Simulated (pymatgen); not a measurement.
# RbAlF₄ with part of its F replaced by Br

RbAlF₄ in the tetragonal space group P4/mmm, with a = 3.659 Å and c = 6.306 Å. Kinematic patterns for Cu Kα radiation (1.5418 Å), with 5 %, 10 % and 30 % of the F atoms replaced at random by Br. Each pattern is scaled to its strongest line.

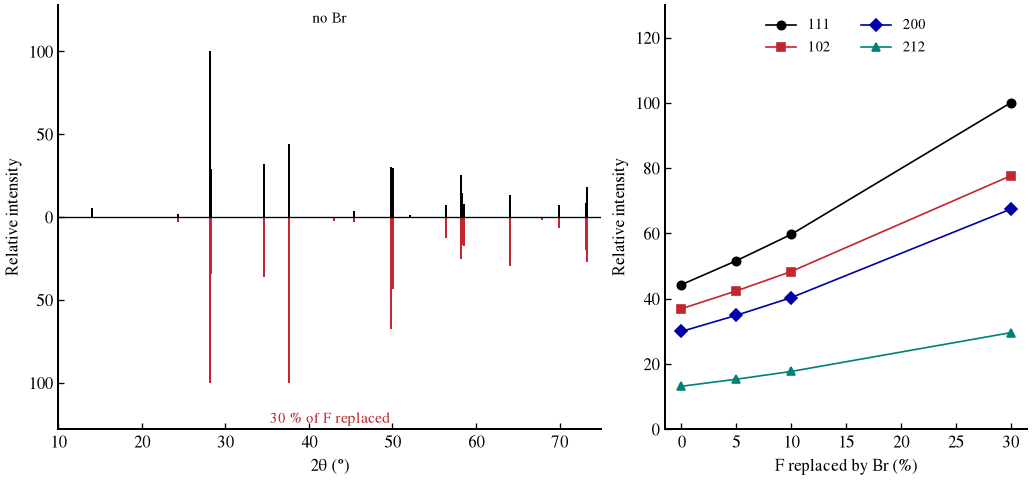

(111) at 37.58° changes most, from 44 % of the strongest line to 100 %. Br has 35 electrons, F 9, so the site scatters X-rays more strongly, and lines in which it adds to or cancels the other atoms grow or fade. The cell was kept fixed, so the lines stay where they are; in a real solid solution the lattice constants would change too and shift them.

Values given without a source come from calculations.

Run times and hardware (pymatgen, X-ray powder pattern, RbAlF4): 3 runs, 1.1 to 1.2 s each, on 1 thread of Arm Neoverse V2, shared host.
